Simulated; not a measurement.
# Infrared spectrum of BN from first principles

BN in the hexagonal space group P6₃mc; a = 2.524 Å and c = 4.176 Å. The modes were computed with LDA by linear response (a plane-wave cutoff of 980 eV and 9 × 9 × 6 k-points), at the computed lattice constants. Each line is drawn with a width of 10 cm⁻¹, chosen for the plot; the lines are those of transverse modes, and the longitudinal ones of polar modes lie higher.

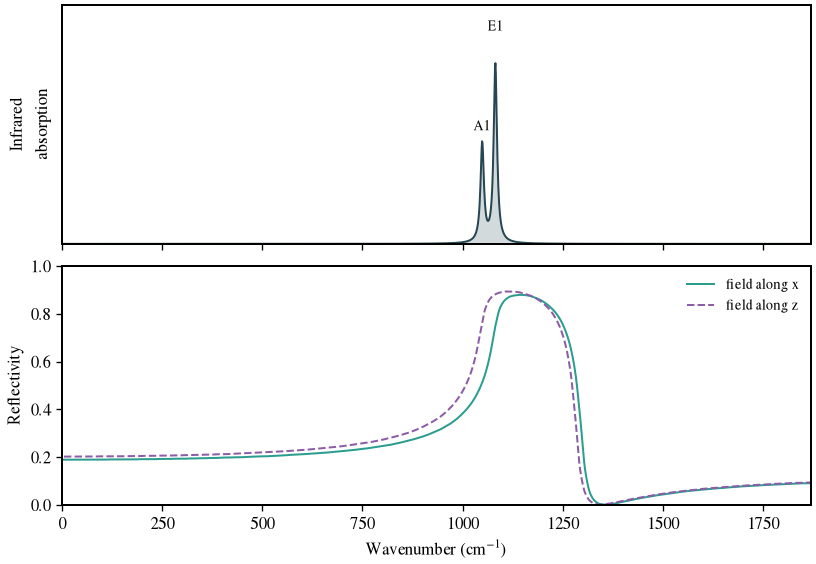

The primitive cell has four atoms, so there are 9 optical modes at the zone centre; they fall on six frequencies. The strongest infrared line is the E1 one at 1081.9 cm⁻¹. With the field along x more than 80 % of the light is reflected from about 1090 to 1235 cm⁻¹: the reststrahlen band. The reflectivity treats each mode as an oscillator whose damping is assumed to be 2 % of its frequency.

| frequency (cm⁻¹) | modes | infrared (strongest = 100) |
| --- | --- | --- |
| 477.7 | 2 | 0 |
| 984.3 | 2 | 0 |
| 986.5 | 1 | 0 |
| 1049.1 | 1 | 55 |
| 1081.9 | 2 | 100 |
| 1137.5 | 1 | 0 |

Run time: 25 s on 4 threads of Arm Neoverse V2, shared host (DFPT phonons, LDA, BN, 4 atoms, k-mesh 9×9×6, cutoff 979.6 eV).
